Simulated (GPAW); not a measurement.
# Local fields in the response of LiCl

LiCl, cubic, space group Fm3̄m (No. 225), with a = 5.143 Å. GPAW computed the response with LDA, with local fields in the random-phase approximation (RPA), on a mesh of 24 × 24 × 24 k-points, with Lorentzian lines of 0.20 eV full width, widened afterwards by a Gaussian of 0.21 eV to dampen the ripples of the k-mesh.

The dashed curve comes from the same bands and matrix elements, but takes the inner field as uniform.

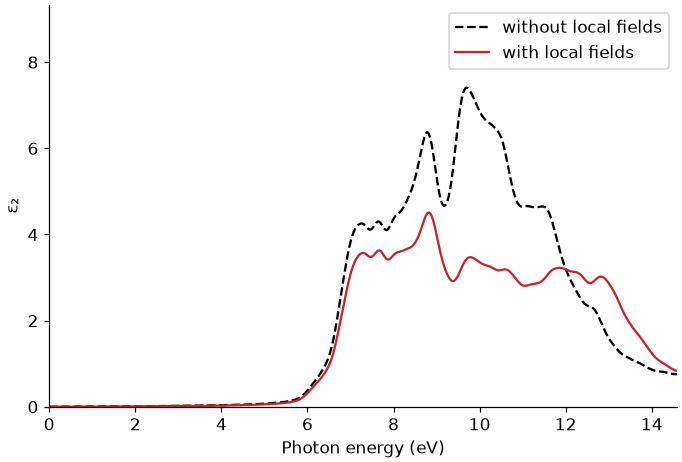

Local fields take the electrons' dielectric constant ε∞ from 3.35 to 2.84, a change of −15.2 %. Below 12.0 eV they shrink the area under ε₂ by 34 %; above it ε₂ grows, so strength moves to higher energies.

Small bumps, above all near the onset, can be left over from the k-mesh. No excitons are included, and in a crystal with so wide a gap they dominate the measured onset. The gap of LDA is as a rule too small: direct transitions that show just above it here may need more energy in the real crystal.

Wall times in the study that this comes from, which may hold more runs than are used here (GPAW, LDA, LiCl, 2 atoms, cutoff 450 eV), all on 1 thread of Arm Neoverse V1, shared host:

| run | k-mesh | local-field cutoff | wall time |
| --- | --- | --- | --- |
| SCF | 8×8×8 | – | 4.6 s |
| states at fixed density | 24×24×24 | – | 2.5 min |
| dielectric function | 24×24×24 | 100 eV | 22 s |

Each time is that of one step. Some steps read the files of earlier runs, which need not all be listed here.
